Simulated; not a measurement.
# Al2O3 (R-3c):Sr_Al, thermodynamic levels from a 80-atom cell

Charge states of Sr_Al in Al2O3 (R-3c), set against the band edges. Model: a cell of 80 host atoms with 1 Al taken out and 1 Sr put in.

Program: an electronic-structure code. Level of theory: place-levels on PBEsol runs: charge-transition levels and formation energies with image-charge correction and potential alignment at the atomic sites; PAW set soft_1. Results are calculated unless marked as measured.

Experimental background.

For Al2O3, alpha (corundum) (high-purity reference sample), “Multi-petahertz electron interference in Cr:Al2O3 solid-state material” (2018, pmc:5906618) quotes earlier work: band gap (optical band gap of host from absorption) 8.7 eV [literature value quoted for a high-purity sample; optical absorption edge, temperature …].

## Step 1: Starting point

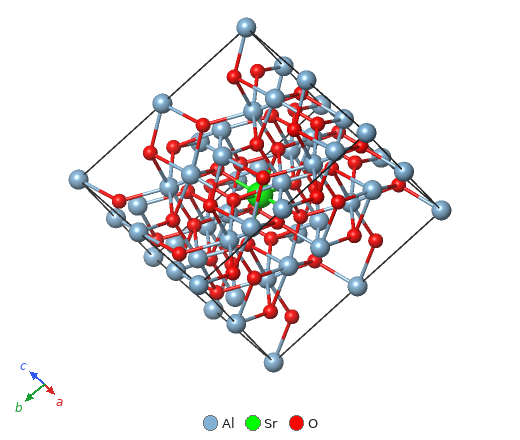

Start, viewed from a free direction; aluminium light blue, strontium green, oxygen red. Bonds to atoms that aren't drawn are left out. Some periodic images of atoms are drawn too.

The cell holds 80 atoms: 31 Al, 1 Sr and 48 O. Its edges and angles: a = 10.278 Å, b = 10.278 Å, c = 10.278 Å, α = 55.3°, β = 55.3°, γ = 55.3°. It derives from Al2O3 (space group R-3c). Nearest the centre at fractional (0.426, 0.426, 0.426): Sr2 at 0.00 Å, O49 at 1.86 Å, O20 at 1.86 Å, O26 at 1.86 Å, O47 at 1.97 Å, O25 at 1.97 Å, O18 at 1.97 Å, Al1 at 2.66 Å.

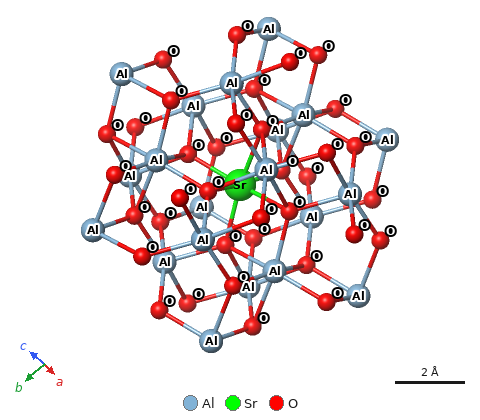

The atoms within 5 Å of the centre.

Known beforehand: the electronic dielectric constant, (3.29, 3.29, 3.26), and the static one, (9.66, 9.66, 11.75), from a response run on this crystal (DFPT, PBEsol) at that run's own cell.

The cell's shortest repeat is 9.5 Å.

## Step 2: The runs of each charge state

A transition level is the Fermi level at which two charge states cost the same, so each charge needs its own total energy, at its own relaxed structure.

Random displacements of about 0.05 Å break the site symmetry at the start, so that the relaxation can reach a distorted minimum if there is one. Forces are taken at one point at (¼, ¼, ¼). The cell holds 1 electron more than the neutral one, with a uniform background that keeps it neutral on the whole.

The sampling was tested on the host first: at the k-points planned (1x1x1 shifted 0.25 0.25 0.25) its energy lies 0.004 eV an atom from the dense-mesh value, under the bound of 0.02 eV set for this test; that bounds the host's error, not the defect's.

One state's input; the others differ in charge, spin, start and seed, and in occupations where the table says so.

Contents of qm1.relax/input.yaml:

```yaml
crystal:
  lattice:
    - [4.77330533, 2.75586912, 8.67524507]
    - [-4.77330533, 2.75586912, 8.67524507]
    - [0.0, -5.51173823, 8.67524507]
  atoms:
    - { symbol: Al, position: [0.3239766, 0.3239766, 0.3239766] }
    - { symbol: Sr, position: [0.4260234, 0.4260234, 0.4260234] }
[... 8 atom lines left out ...]
    - { symbol: Al, position: [0.3239766, 0.3239766, 0.8239766] }
[... 4 atom lines left out ...]
    - { symbol: O, position: [0.47208415, 0.125, 0.77791585] }
[... 1 atom line left out ...]
    - { symbol: O, position: [0.375, 0.22208415, 0.52791585] }
[... 1 atom line left out ...]
    - { symbol: O, position: [0.27791585, 0.47208415, 0.625] }
    - { symbol: Al, position: [0.3239766, 0.8239766, 0.3239766] }
[... 3 atom lines left out ...]
    - { symbol: O, position: [0.22208415, 0.52791585, 0.375] }
    - { symbol: O, position: [0.47208415, 0.625, 0.27791585] }
[... 2 atom lines left out ...]
    - { symbol: O, position: [0.125, 0.77791585, 0.47208415] }
[... 3 atom lines left out ...]
    - { symbol: Al, position: [0.0739766, 0.5739766, 0.5739766] }
[... 4 atom lines left out ...]
    - { symbol: O, position: [0.375, 0.72208415, 0.52791585] }
[... 2 atom lines left out ...]
    - { symbol: Al, position: [0.8239766, 0.3239766, 0.3239766] }
[... 5 atom lines left out ...]
    - { symbol: O, position: [0.52791585, 0.375, 0.22208415] }
[... 1 atom line left out ...]
    - { symbol: O, position: [0.625, 0.27791585, 0.47208415] }
    - { symbol: O, position: [0.77791585, 0.47208415, 0.125] }
[... 2 atom lines left out ...]
    - { symbol: Al, position: [0.5739766, 0.0739766, 0.5739766] }
[... 3 atom lines left out ...]
    - { symbol: O, position: [0.52791585, 0.375, 0.72208415] }
[... 5 atom lines left out ...]
    - { symbol: Al, position: [0.5739766, 0.5739766, 0.0739766] }
[... 1 atom line left out ...]
    - { symbol: O, position: [0.72208415, 0.52791585, 0.375] }
[... 14 atom lines left out ...]
    - { symbol: O, position: [0.77791585, 0.97208415, 0.625] }
  host:
    repeats: [2, 2, 2]
    atoms:
      - { symbol: Al, position: [0.6479532, 0.6479532, 0.6479532] }
      - { symbol: Al, position: [0.8520468, 0.8520468, 0.8520468] }
      # ... 8 more atoms of the perfect host
total_charge: -1
basis:
  ecutwfc: 420
  xc_grid: 2
hamiltonian:
  xc: pbesol
  pseudopotentials: { kind: paw, paw: { folder: soft_1 }, xc_functional: pbe }
kpoints:
  mp_grid: { grid: [1, 1, 1], shift: [0.25, 0.25, 0.25] }
scf:
  occupations: { method: fixed }
  max_iter: 100
output:
  forces: true
  charged_corrections:
    epsilon: [3.29, 3.29, 3.26]
    static_epsilon: [9.66, 9.66, 11.75]
    defect_position: [0.426023, 0.426023, 0.426023]
relax:
  f_tol: 0.02
  max_steps: 80
  random_displacement: { amplitude: 0.05, seed: 2352 }
checkpoint:
  write: "../qm1.relax.run"
  compress: false
  write_wavefunctions: true
  write_every: 100000
```

Started as:

```console
$ dft run input.yaml --threads 4 --pin off --max-ram 7536MiB --backend cpu --events-out ev --progress --plain --runs-dir out
```

Defect states can disperse in a cell of this size, so the energy is taken again at a 2×2×2 shifted mesh, on the relaxed structure.

The run of this state that the levels use, under PBEsol:

Contents of qm1.point/input.yaml:

```yaml
crystal:
  checkpoint: "../qm1.relax.run"
  host: checkpoint
total_charge: -1
basis:
  ecutwfc: 420
  xc_grid: 2
hamiltonian:
  xc: pbesol
  pseudopotentials: { kind: paw, paw: { folder: soft_1 }, xc_functional: pbe }
kpoints:
  mp_grid: { grid: [2, 2, 2], shift: [0.5, 0.5, 0.5] }
scf:
  occupations: { method: fermi_dirac, width: 0.01 }
  max_iter: 100
output:
  forces: true
  eigenvalues: true
  charged_corrections:
    epsilon: [3.29, 3.29, 3.26]
    static_epsilon: [9.66, 9.66, 11.75]
    defect_position: [0.426023, 0.426023, 0.426023]
  eigenstates: { localisation: true }
  populations: true
  band_densities: [{ bands: [v1, v1] }, { bands: [c1, c1] }]
  write_density: true
  write_potential: true
  volumetric_format: npy
  elf: true
checkpoint:
  read: "../qm1.relax.run"
  write: "../qm1.point.run"
  compress: false
  write_wavefunctions: false
  write_every: 100000
```

Relaxations under PBEsol at one point at (¼, ¼, ¼); times on 4 threads of Arm Neoverse V1, shared host:

| charge | moment (μB) | occupations | outcome | steps | largest displacement against the far atoms (Å) | time |
| --- | --- | --- | --- | --- | --- | --- |
| −1 | 0 | fixed | converged | 6 | 0.48 | 60 s |
| 0 | 1 | fixed | converged | 19 | 0.51 | 7.8 min |
| +1 | 0 | fixed | converged | 7 | 0.46 | 2.3 min |
| +1 | 2 | fixed | converged | 9 | 0.48 | 4.9 min |

Single points under PBEsol at a 2×2×2 shifted mesh; times on 4 threads of Arm Neoverse V1, shared host:

| charge | moment (μB) | occupations | outcome | time |
| --- | --- | --- | --- | --- |
| −1 | 0 | fermi-dirac | converged | 79 s |
| 0 | 1 | fermi-dirac | converged | 3.2 min |
| +1 | 0 | fermi-dirac | converged | 73 s |
| +1 | 2 | fermi-dirac | converged | 2.5 min |

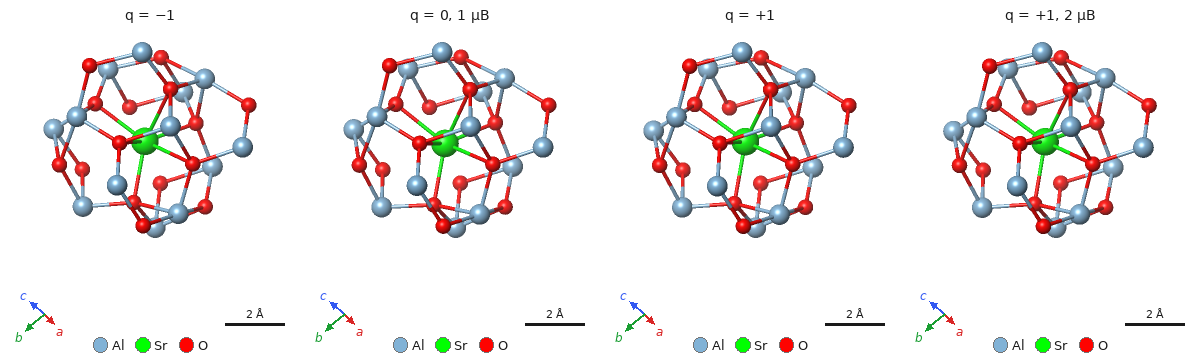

The structures near the centre after relaxation with PBEsol, by charge.

Distances (Å) from Sr2 to the nearest atoms after relaxation with PBEsol:

| charge | moment (μB) | 1. | 2. | 3. | 4. | 5. | 6. |
| --- | --- | --- | --- | --- | --- | --- | --- |
| −1 | 0 | O 2.14 | O 2.14 | O 2.14 | O 2.45 | O 2.45 | O 2.45 |
| 0 | 1 | O 2.14 | O 2.15 | O 2.15 | O 2.42 | O 2.43 | O 2.47 |
| +1 | 0 | O 2.15 | O 2.15 | O 2.15 | O 2.41 | O 2.42 | O 2.42 |
| +1 | 2 | O 2.16 | O 2.16 | O 2.16 | O 2.42 | O 2.42 | O 2.42 |

## Step 3: Levels against the band edges, PBEsol

A charged cell interacts with its images and the background, and its potential has another zero than the host's. place-levels removes the first by a point-charge model, screened by the static dielectric constant since the ions have relaxed around the charge, and the second by comparing potentials at atoms far from the defect.

The host is a run of the defect-free crystal in the same cutoffs, grids and k-points, so that basis and sampling errors cancel in part in the differences. The host is run in a cell of 10 atoms on a matching mesh. Its band edges are searched through the zone by a band path, so the gap is smaller than, or equal to, that on the mesh. Chemical potentials are energies per atom of Al (fcc) and Sr (fcc), run with the same functional and cutoff.

Contents of levels.point.yaml:

```yaml
host:
  run: host.point.run
states: [qm1.point.run, q0_M1.point.run, qp1.point.run, qp1_M2.point.run]
geometry_from:
  qm1.point.run: qm1.relax.run
  q0_M1.point.run: q0_M1.relax.run
  qp1.point.run: qp1.relax.run
  qp1_M2.point.run: qp1_M2.relax.run
  host.point.run: host.relax.run
chemical_potentials:
  Al:
    energy: -524.554572
    dataset: <sha256 of the dataset>
  Sr:
    energy: -3492.234176
    dataset: "<sha256 of the dataset>"
epsilon: [3.29, 3.29, 3.26]
static_epsilon: [9.66, 9.66, 11.75]
vertical:
  - { from: qm1.point.run, to: qm1.point_neutral.run }
  - { from: qp1.point.run, to: qp1.point_neutral.run }
  - { from: qp1_M2.point.run, to: qp1_M2.point_neutral.run }
```

Started as:

```console
$ dft place-levels levels.point.yaml -- --threads 4 --pin off --max-ram 7536MiB
```

Numbers of over 12 decimals in the logs are rounded to 6 here.

Output:

```text
[... repeated set-up lines and file paths are left out, and long positions are rounded to six places ...]
(+1/0) 0.266 eV above the valence edge, 5.772 eV under the conduction edge
(0/-1) 0.890 eV above the valence edge, 5.148 eV under the conduction edge
formation energy of charge +1: +6.048 eV with the Fermi level at the valence edge
formation energy of charge 0: +6.314 eV with the Fermi level at the valence edge
formation energy of charge -1: +7.204 eV with the Fermi level at the valence edge
vertical -1 to 0: no energy, since no alignment is typed
  the change from vertical[0].from (qm1.point.run) to vertical[0].to (qm1.point_neutral.run): by its potential at epsilon [3.29, 3.29, 3.26] it stands at 0.525 0.526 0.524, with an rms radius of about 3.6 Å (2.1 2.1 2.1 Å across the planes of the cell's [...]
vertical +1 to 0: no energy, since no alignment is typed
  the change from vertical[1].from (qp1.point.run) to vertical[1].to (qp1.point_neutral.run): by its potential at epsilon [3.29, 3.29, 3.26] it stands at 0.507 0.508 0.509, with an rms radius of about 3.9 Å (2.3 2.3 2.3 Å across the planes of the cell's [...]
vertical +1 to 0: no energy, since no alignment is typed
  the change from vertical[2].from (qp1_M2.point.run) to vertical[2].to (qp1_M2.point_neutral.run): by its potential at epsilon [3.29, 3.29, 3.26] it stands at 0.558 0.558 0.557, with an rms radius of about 3.7 Å (2.1 2.1 2.1 Å across the planes of the cell's [...]
  edges by pbesol, gap 6.038 eV; the host is sampled to repeats of 19.09 Å
  the defect's cells are sampled to repeats of 19.09 Å, like sampling
  charge +1: -46800.3002 eV with its correction of +0.400 eV, at epsilon [9.66, 9.66, 11.75], aligned at sites: +0.1711 eV, mean over 29 atomic sites at or beyond 4.77 Å from the defect at [0.4260, 0.4260, 0.4260], with +0.001604 for the charge's moments and [...]
  charge 0: +0.000 eV for its dipole among its images, +0.000 omitted
  states[1] (q0_M1.point.run): levels filled in part (TS 0.002 eV): its energy is of no whole electron's
  charge -1: -46784.1337 eV with its correction of -0.005 eV, at epsilon [9.66, 9.66, 11.75], aligned at sites: +0.2338 eV, mean over 29 atomic sites at or beyond 4.77 Å from the defect at [0.4260, 0.4260, 0.4260], with +0.000000 for the charge's moments and [...]
  charge +1: states[2] (qp1.point.run) stands 0.101 eV higher, with a moment of 0.00 μB against 2.00
  states[2] (qp1.point.run): levels filled in part (TS 0.010 eV): its energy is of no whole electron's
  of states[3] (qp1_M2.point.run): it parts from the run at its places by a charge that spreads by about 2.1 Å along one vector (1.4 Å or more is wide), by its potential at epsilon [3.29, 3.29, 3.26], taken for that of held ions (one typed too small widens [...]
  of states[1] (q0_M1.point.run): its alignment with the host at atomic sites is doubtful: the mean over the far sites moves by -0.0993 eV from their farther parts to their nearer, more than 0.05 eV. [...]
  of states[0] (qm1.point.run): it parts from the run at its places by a charge that spreads by about 2.1 Å along one vector (1.4 Å or more is wide), by its potential at epsilon [3.29, 3.29, 3.26], taken for that of held ions (one typed too small widens it), [...]
  of states[2] (qp1.point.run): it parts from the run at its places by a charge that spreads by about 2.3 Å along one vector (1.4 Å or more is wide), by its potential at epsilon [3.29, 3.29, 3.26], taken for that of held ions (one typed too small widens it), [...]
  of vertical[0].from (qm1.point.run): its displacements don't fall off away from the defect: farther atoms stand 0.024 Å off the host's places. [...]
  vertical[0].to (qm1.point_neutral.run): levels filled in part (TS 0.005 eV): its energy is of no whole electron's
  of vertical[0].to (qm1.point_neutral.run): its displacements don't fall off away from the defect: farther atoms stand 0.024 Å off the host's places. [...]
  vertical[1].from (qp1.point.run): levels filled in part (TS 0.010 eV): its energy is of no whole electron's
  of vertical[1].from (qp1.point.run): its displacements don't fall off away from the defect: farther atoms stand 0.023 Å off the host's places. [...]
  vertical[1].to (qp1.point_neutral.run): levels filled in part (TS 0.005 eV): its energy is of no whole electron's
  of vertical[1].to (qp1.point_neutral.run): its displacements don't fall off away from the defect: farther atoms stand 0.023 Å off the host's places. [...]
  of vertical[2].from (qp1_M2.point.run): its displacements don't fall off away from the defect: farther atoms stand 0.025 Å off the host's places. [...]
  vertical[2].to (qp1_M2.point_neutral.run): levels filled in part (TS 0.005 eV): its energy is of no whole electron's
  of vertical[2].to (qp1_M2.point_neutral.run): its displacements don't fall off away from the defect: farther atoms stand 0.025 Å off the host's places. [...]
```

It took 0.51 s on 4 threads of Arm Neoverse V1, shared host.

[end of part 1 of 2]

[Logs are printed without paths, hosts, clocks, repeated set-up lines and the standing remarks that a program may print on its own settings, such as how far it seeks lower states.]

[Hosts, paths, dates, database ids (printed as entryN), source tags and the programs' standing remarks are cut or masked in the printed files.]

[Where a table of states has a column of steps, it counts the stored structures, which are thinned; the runs took as many ionic steps or more.]

[A defect's name tells the site on which it was built; relaxed atoms can leave that site.]

[For some hosts the program warned that the k-mesh of the response run may be too coarse for force constants and the static dielectric constant; such warnings are not shown here.]
